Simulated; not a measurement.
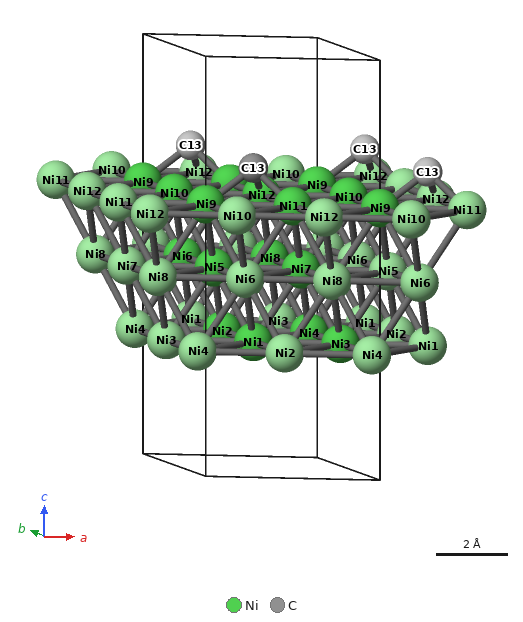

**Figure 1.** The structure as given in the input (ball-and-stick view of the cell of the calculation, with the vacuum cut short, seen slightly off an axis; neighbours outside the cell are drawn fainter; atoms are numbered from 1 in the order of the input). An atom can appear more than once, as a periodic image. Near neighbours in the periodic cell (some may lie outside the picture): Ni has 9 Ni at 2.46 to 2.49 Å; Ni has 12 Ni at 2.46 to 2.49 Å; Ni has 1 C at 1.73 Å and 9 Ni at 2.46 to 2.49 Å; C has 3 Ni at 1.73 Å.

Run report: Ni12C, geometry relaxation (part 1 of 3)

Ni12C (slab, 13 atoms in the cell), computed with DFT PBE, scalar-relativistic, plane waves, PAW, PAW set soft_1, spin-polarised.

The structure derives from an entry of the Crystallography Open Database. The input holds or restrains some coordinates. Forces given for the steps count only the free coordinates. Figures and captions count atoms from 1; the log counts them from 0 in places.

Input file:
```yaml
crystal:
  lattice:
    - [4.9764658027, 0.0, 0.0]
    - [-2.4882329014, 4.3097458062, 0.0]
    - [0.0, 0.0, 19.4896931242]
  atoms:
    - { symbol: Ni, position: [0.3333333333, 0.1666666667, 0.2052366846], spin: 0.83 }
    - { symbol: Ni, position: [0.3333333333, 0.6666666667, 0.2052366846], spin: 0.83 }
    - { symbol: Ni, position: [0.8333333333, 0.1666666667, 0.2052366846], spin: 0.83 }
    - { symbol: Ni, position: [0.8333333333, 0.6666666667, 0.2052366846], spin: 0.83 }
    - { symbol: Ni, position: [0.1666666667, 0.3333333333, 0.3075879373], spin: 0.89 }
    - { symbol: Ni, position: [0.1666666667, 0.8333333333, 0.3075879373], spin: 0.89 }
    - { symbol: Ni, position: [0.6666666667, 0.3333333333, 0.3075879373], spin: 0.89 }
    - { symbol: Ni, position: [0.6666666667, 0.8333333333, 0.3075879373], spin: 0.89 }
    - { symbol: Ni, position: [0.0, 0.0, 0.4099445319], spin: 0.83 }
    - { symbol: Ni, position: [0.0, 0.5, 0.4099445319], spin: 0.83 }
    - { symbol: Ni, position: [0.5, 0.0, 0.4099445319], spin: 0.83 }
    - { symbol: Ni, position: [0.5, 0.5, 0.4099445319], spin: 0.83 }
    - { symbol: C, position: [0.3333333333, 0.1666666667, 0.4592842414], spin: 2.0 }
basis:
  ecutwfc: 420
kpoints:
  mp_grid: { grid: [6, 6, 1] }
hamiltonian:
  xc: pbe
  pseudopotentials: { kind: paw, paw: { folder: soft_1 } }
scf:
  occupations: { method: gaussian, width: 0.1 }
output:
  forces: true
  eigenvalues: true
  populations: true
magnetization:
  spin_polarized: true
relax:
  adjacent_minimum: "off"
  f_tol: 0.025
  max_steps: 16
  constraints:
    - { sites: [0, 1, 2, 3, 4, 5, 6, 7, 8, 9, 10, 11] }
    - { sites: [12], fix: xy }
efield:
  axis: 3
  dipole_correction: true
  ramp_width: 0.04
```

Run on 8 threads of Arm Neoverse N1, 98 GiB of memory available, shared host.

Launched with:
```bash
dft run input.yaml --threads 8 --pin off --max-ram 22528MiB --backend cpu --events-out ev --progress --plain --runs-dir out
```

What the program printed:
```
Engine: dft, aarch64-unknown-linux-gnu
Pseudopotentials: kind: paw
Pseudopotential: Ni, paw, valence charge 18, recommended cutoff 420 eV (normal), [file]
Pseudopotential: C, paw, valence charge 4, recommended cutoff 420 eV (normal), [file]
Functional definition: PBE
  parameter kappa = 0.804
  parameter beta = 0.06672455060314922
  exchange = pbe_x(kappa = kappa, mu = beta*pi^2/3)
  correlation = pbe_c(beta = beta)
Crystal: 13 atoms, lattice volume = 418.001 Å³
Basis set: ecut = 420 eV, 8195 PW (Γ), exchange–correlation on 72×72×270 points (8 copies of the dense FFT grid, shifted against one another)
Bands: 140, of which v1, the nominal top of the filled ones, is band 110 counted from 1 (109 counted from 0)
Symmetry: 6 space group operations
k-points: 7 of 36 (time reversal used)
Non-local potential: Ni, projectors of the file, l = 0: 3, l = 1: 2, l = 2: 3, l = 3: 1
Non-local potential: C, projectors of the file, l = 0: 2, l = 1: 2, l = 2: 1
PAW form: soft (Blöchl's): semilocal exchange-correlation on the pseudo side does not see the compensation charge
PAW one-centre angular grid: Ni, 590 points (default); XC on 64 Gauss nodes
PAW one-centre angular grid: C, 110 points (default); XC on 64 Gauss nodes
Initial density: superposition of atomic densities (neutral atoms: chi_scale 0, normalization atom)
Starting moments: Σ|m| = 12.2 μB on 13 of 13 sites
Initial wavefunctions: pseudopotential atomic-orbital guess
Functional: x = pbe(κ = 0.804, μ = 0.2195149727645171), c = pbe(β = 0.06672455060314922)
SCF iter   1: F=—  HF=-70307.120103 eV  |F-HF|=—  |Δ(HF+E_count)|=         —  Δρ=2.91e-2 (↑2.51e-2 ↓2.91e-2)  dr2=1.06e1  dr2_m=1.26e0  M=9.650 μB ∫|m|=10.133 μB  β_m=1.00  ethr=3.10e-3  p=-0.000 e·Å  D=-6.42e-6 V/Å  ΔV_dip=0.00 eV  dr2_dipole=1.06e-1  V_vac-E_F(+/−)=7.16/7.16 eV  ⟨swp⟩=8.8  Hψ=10031  notcnv=0  defer=105
Mixer restart at iter 1: flushing history
efield: sawtooth ramp at fractional position 0.8123 (placed from the atoms, in the widest stretch of the axis that holds none; the zero of the levels goes with the place), width 0.0400; the density the first Hamiltonian is built on has a dipole p = -0.000 e·Å; the dipole correction subtracts the counter field D = -6.42e-6 V/Å, which shifts the + side's vacuum level by +0.00 eV against the − side's; the planar-averaged density in the ramp window peaks in size at 5.6e-6 e/Å³
preconditioner: auto → LDOS  [metal: Δε(μ)=0.014 eV  Ē_g=7.795 eV  σ=0.100 eV  W_gap=0.08  n_scr=92 (ndim 8)  ℏωp=20.2 eV  f_vac=0.604  D(μ)=26.36/eV (n_scr^D=278)]
spin=Collinear: LDOS preconditioning applied to the charge; magnetization (m = ρ↑ − ρ↓) channel mixes plain (no charge-response kernel on spin).
SCF iter   2: F=—  HF=-70310.646737 eV  |F-HF|=—  |Δ(HF+E_count)|=    3.53e0  Δρ=1.09e-2 (↑1.05e-2 ↓1.09e-2)  dr2=1.89e0  dr2_m=9.37e-2  M=8.772 μB ∫|m|=9.726 μB  β_m=0.34  ethr=3.10e-3  p=0.001 e·Å  D=2.43e-4 V/Å  ΔV_dip=-0.00 eV  dr2_dipole=4.18e-2  V_vac-E_F(+/−)=6.45/6.45 eV  ⟨swp⟩=2.8  Hψ=3300  notcnv=0  defer=247
density mixer auto → msr1: a metal under ldos (density of states about μ 3.20 of a free-electron gas's, 92 screened modes)
SCF iter   3: F=—  HF=-70316.197769 eV  |F-HF|=—  |Δ(HF+E_count)|=    5.55e0  Δρ=6.40e-3 (↑6.40e-3 ↓6.18e-3)  dr2=3.47e-1  dr2_m=9.13e-2  M=8.293 μB ∫|m|=9.448 μB  β_m=0.44  ethr=8.58e-4  p=-0.005 e·Å  D=-2.22e-3 V/Å  ΔV_dip=0.04 eV  dr2_dipole=1.60e-2  V_vac-E_F(+/−)=5.94/5.89 eV  ⟨swp⟩=3.0  Hψ=3202  notcnv=0  defer=248
SCF iter   4: F=—  HF=-70319.792357 eV  |F-HF|=—  |Δ(HF+E_count)|=    3.59e0  Δρ=1.10e-2 (↑4.37e-3 ↓1.10e-2)  dr2=2.24e-1  dr2_m=1.90e-1  M=7.542 μB ∫|m|=8.900 μB  β_m=0.72  ethr=1.58e-4  p=-0.018 e·Å  D=-7.80e-3 V/Å  ΔV_dip=0.15 eV  dr2_dipole=1.40e-3  V_vac-E_F(+/−)=5.59/5.44 eV  ⟨swp⟩=2.0  Hψ=3180  notcnv=0  defer=257
SCF iter   5: F=—  HF=-70321.113199 eV  |F-HF|=—  |Δ(HF+E_count)|=         —  Δρ=1.37e-2 (↑9.42e-3 ↓1.37e-2)  dr2=1.35e-1  dr2_m=4.86e-1  M=6.457 μB ∫|m|=7.683 μB  β_m=0.72  ethr=1.02e-4  p=-0.041 e·Å  D=-1.78e-2 V/Å  ΔV_dip=0.35 eV  dr2_dipole=6.65e-3  V_vac-E_F(+/−)=5.59/5.24 eV  ⟨swp⟩=2.0  Hψ=3375  notcnv=0  defer=257
SCF iter   6: F=—  HF=-70321.191195 eV  |F-HF|=—  |Δ(HF+E_count)|=   7.80e-2  Δρ=6.41e-3 (↑3.72e-3 ↓6.41e-3)  dr2=4.20e-2  dr2_m=9.17e-2  M=6.375 μB ∫|m|=7.479 μB  β_m=0.86  ethr=6.13e-5  p=-0.047 e·Å  D=-2.05e-2 V/Å  ΔV_dip=0.40 eV  dr2_dipole=2.18e-3  V_vac-E_F(+/−)=5.58/5.18 eV  ⟨swp⟩=2.0  Hψ=2955  notcnv=0  defer=271
SCF iter   7: F=—  HF=-70321.256533 eV  |F-HF|=—  |Δ(HF+E_count)|=   6.53e-2  Δρ=4.63e-3 (↑3.22e-3 ↓4.63e-3)  dr2=1.45e-1  dr2_m=4.13e-3  M=6.311 μB ∫|m|=7.352 μB  β_m=0.63  ethr=1.91e-5  p=-0.067 e·Å  D=-2.90e-2 V/Å  ΔV_dip=0.57 eV  dr2_dipole=5.14e-3  V_vac-E_F(+/−)=5.56/5.00 eV  ⟨swp⟩=3.1  Hψ=3956  notcnv=0  defer=271
SCF iter   8: F=—  HF=-70321.217857 eV  |F-HF|=—  |Δ(HF+E_count)|=   3.87e-2  Δρ=5.47e-4 (↑5.47e-4 ↓5.39e-4)  dr2=2.67e-3  dr2_m=1.68e-4  M=6.300 μB ∫|m|=7.316 μB  β_m=0.54  ethr=1.91e-5  p=-0.057 e·Å  D=-2.48e-2 V/Å  ΔV_dip=0.48 eV  dr2_dipole=1.82e-4  V_vac-E_F(+/−)=5.55/5.07 eV  ⟨swp⟩=2.1  Hψ=3712  notcnv=0  defer=274
SCF iter   9: F=—  HF=-70321.217049 eV  |F-HF|=—  |Δ(HF+E_count)|=   8.08e-4  Δρ=2.63e-4 (↑1.74e-4 ↓2.63e-4)  dr2=2.09e-4  dr2_m=1.28e-4  M=6.299 μB ∫|m|=7.320 μB  β_m=0.61  ethr=1.22e-6  p=-0.059 e·Å  D=-2.55e-2 V/Å  ΔV_dip=0.50 eV  dr2_dipole=1.21e-5  V_vac-E_F(+/−)=5.56/5.06 eV  ⟨swp⟩=3.0  Hψ=3644  notcnv=0  defer=271
SCF iter  10: F=—  HF=-70321.217096 eV  |F-HF|=—  |Δ(HF+E_count)|=   4.72e-5  Δρ=1.35e-4 (↑9.73e-5 ↓1.35e-4)  dr2=1.84e-5  dr2_m=4.81e-5  M=6.298 μB ∫|m|=7.320 μB  β_m=0.81  ethr=9.51e-8  p=-0.059 e·Å  D=-2.55e-2 V/Å  ΔV_dip=0.50 eV  dr2_dipole=2.23e-7  V_vac-E_F(+/−)=5.56/5.06 eV  ⟨swp⟩=2.0  Hψ=3082  notcnv=0  defer=272
SCF iter  11: F=—  HF=-70321.217142 eV  |F-HF|=—  |Δ(HF+E_count)|=   4.58e-5  Δρ=5.40e-5 (↑2.74e-5 ↓5.40e-5)  dr2=5.35e-6  dr2_m=5.54e-6  M=6.295 μB ∫|m|=7.315 μB  β_m=0.90  ethr=8.38e-9  p=-0.059 e·Å  D=-2.56e-2 V/Å  ΔV_dip=0.50 eV  dr2_dipole=4.91e-12  V_vac-E_F(+/−)=5.55/5.06 eV  ⟨swp⟩=3.1  Hψ=3893  notcnv=0  defer=272
SCF iter  12: F=—  HF=-70321.217145 eV  |F-HF|=—  |Δ(HF+E_count)|=   3.30e-6  Δρ=2.33e-5 (↑1.52e-5 ↓2.33e-5)  dr2=4.72e-6  dr2_m=4.08e-7  M=6.295 μB ∫|m|=7.313 μB  β_m=0.78  ethr=2.43e-9  p=-0.059 e·Å  D=-2.56e-2 V/Å  ΔV_dip=0.50 eV  dr2_dipole=3.27e-8  V_vac-E_F(+/−)=5.55/5.06 eV  ⟨swp⟩=2.1  Hψ=3480  notcnv=0  defer=272
SCF iter  13: F=-70321.217143 eV  HF=-70321.217145 eV  |F-HF|=1.77e-6  |Δ(HF+E_count)|=   4.10e-7  Δρ=1.80e-5 (↑7.28e-6 ↓1.80e-5)  dr2=1.94e-6  dr2_m=1.76e-7  M=6.295 μB ∫|m|=7.312 μB  ethr=2.14e-9  p=-0.059 e·Å  D=-2.56e-2 V/Å  ΔV_dip=0.50 eV  dr2_dipole=1.01e-7  V_vac-E_F(+/−)=5.55/5.06 eV  ⟨swp⟩=14.4  Hψ=10923  notcnv=0
SCF 1 converged in 13 iterations: F = -70321.217143 eV  dr2 = 1.94e-6
  greatest PAW one-centre occupation: 1.001 electrons in one spin orbital (limit 2), on the Ni atom at site 9 (counted from 0), in its partial waves of l = 1
relax step   1: F+E_penalty+E_count = -70321.21714293 eV  Δ(F+E_penalty+E_count) = +0.000e0 eV  max|allowed force component| = 1.187e0 eV/Å  Δτ_max = 0.0000 Å  (13 SCF iters, dr2 threshold 1.56e-5 eV, accepted)
Initial density: handed on by an earlier stage of this run
Starting moments: Σ|m| = 12.2 μB on 13 of 13 sites; this step starts from the density that it was given
Initial wavefunctions: those handed on with the density
iter 1 solved again at ethr=2.59e-6 eV; its pass at ethr=3.10e-3 eV (dr2=5.70e-3 eV) is discarded
SCF iter   1: F=—  HF=-70321.234697 eV  |F-HF|=—  |Δ(HF+E_count)|=         —  Δρ=7.24e-4 (↑4.78e-4 ↓7.24e-4)  dr2=5.80e-3  dr2_m=7.41e-4  M=6.311 μB ∫|m|=7.333 μB  β_m=1.00  ethr=2.59e-6  p=-0.059 e·Å  D=-2.56e-2 V/Å  ΔV_dip=0.50 eV  dr2_dipole=1.74e-3  V_vac-E_F(+/−)=5.56/5.06 eV  ⟨swp⟩=2.1  Hψ=5347  notcnv=0  defer=229
efield: sawtooth ramp at fractional position 0.8123 (handed on by an earlier solve), width 0.0400; the density the first Hamiltonian is built on has a dipole p = -0.059 e·Å; the dipole correction subtracts the counter field D = -2.56e-2 V/Å, which shifts the + side's vacuum level by +0.50 eV against the − side's; the planar-averaged density in the ramp window peaks in size at 5.8e-6 e/Å³
preconditioner: auto → LDOS  [metal: Δε(μ)=0.029 eV  Ē_g=7.568 eV  σ=0.100 eV  W_gap=0.16  n_scr=40 (ndim 8)  ℏωp=20.2 eV  f_vac=0.618  D(μ)=20.73/eV (n_scr^D=204)]
spin=Collinear: LDOS preconditioning applied to the charge; magnetization (m = ρ↑ − ρ↓) channel mixes plain (no charge-response kernel on spin).
SCF iter   2: F=—  HF=-70321.235893 eV  |F-HF|=—  |Δ(HF+E_count)|=   1.20e-3  Δρ=3.07e-4 (↑2.18e-4 ↓3.07e-4)  dr2=2.06e-3  dr2_m=4.69e-5  M=6.308 μB ∫|m|=7.329 μB  β_m=0.36  ethr=2.59e-6  p=-0.061 e·Å  D=-2.62e-2 V/Å  ΔV_dip=0.51 eV  dr2_dipole=6.32e-4  V_vac-E_F(+/−)=5.57/5.06 eV  ⟨swp⟩=2.1  Hψ=2339  notcnv=0  defer=241
density mixer auto → msr1: a metal under ldos (density of states about μ 3.22 of a free-electron gas's, 92 screened modes)
SCF iter   3: F=—  HF=-70321.236296 eV  |F-HF|=—  |Δ(HF+E_count)|=   4.03e-4  Δρ=1.78e-4 (↑1.78e-4 ↓1.62e-4)  dr2=3.01e-4  dr2_m=8.22e-5  M=6.305 μB ∫|m|=7.327 μB  β_m=0.48  ethr=9.36e-7  p=-0.062 e·Å  D=-2.67e-2 V/Å  ΔV_dip=0.52 eV  dr2_dipole=8.69e-5  V_vac-E_F(+/−)=5.58/5.06 eV  ⟨swp⟩=2.5  Hψ=2582  notcnv=0  defer=243
SCF iter   4: F=—  HF=-70321.236544 eV  |F-HF|=—  |Δ(HF+E_count)|=   2.48e-4  Δρ=1.27e-4 (↑1.27e-4 ↓1.04e-4)  dr2=8.25e-5  dr2_m=2.76e-5  M=6.304 μB ∫|m|=7.328 μB  β_m=0.46  ethr=1.37e-7  p=-0.062 e·Å  D=-2.68e-2 V/Å  ΔV_dip=0.52 eV  dr2_dipole=7.55e-6  V_vac-E_F(+/−)=5.58/5.06 eV  ⟨swp⟩=2.1  Hψ=2562  notcnv=0  defer=240
SCF iter   5: F=—  HF=-70321.236611 eV  |F-HF|=—  |Δ(HF+E_count)|=   6.72e-5  Δρ=5.66e-5 (↑4.86e-5 ↓5.66e-5)  dr2=4.82e-6  dr2_m=9.61e-6  M=6.304 μB ∫|m|=7.328 μB  β_m=0.64  ethr=3.75e-8  p=-0.062 e·Å  D=-2.67e-2 V/Å  ΔV_dip=0.52 eV  dr2_dipole=1.10e-6  V_vac-E_F(+/−)=5.58/5.05 eV  ⟨swp⟩=2.6  Hψ=3368  notcnv=0  defer=236
SCF iter   6: F=-70321.236619 eV  HF=-70321.236629 eV  |F-HF|=9.74e-6  |Δ(HF+E_count)|=   1.77e-5  Δρ=4.86e-5 (↑1.77e-5 ↓4.86e-5)  dr2=1.18e-5  dr2_m=1.46e-6  M=6.305 μB ∫|m|=7.330 μB  ethr=2.19e-9  p=-0.062 e·Å  D=-2.67e-2 V/Å  ΔV_dip=0.52 eV  dr2_dipole=4.53e-9  V_vac-E_F(+/−)=5.57/5.05 eV  ⟨swp⟩=9.6  Hψ=8951  notcnv=0
SCF 2 converged in 6 iterations: F = -70321.236619 eV  dr2 = 1.18e-5
relax step   2: F+E_penalty+E_count = -70321.23661937 eV  Δ(F+E_penalty+E_count) = -1.948e-2 eV  max|allowed force component| = 8.569e-1 eV/Å  Δτ_max = 0.0191 Å  (6 SCF iters, dr2 threshold 8.81e-5 eV, accepted)
```

Cost: the PBE relaxation behind this (13 atoms in its input) took 1.8 min of wall time on 8 threads of Arm Neoverse N1. The machine was shared, and the program was a development build.
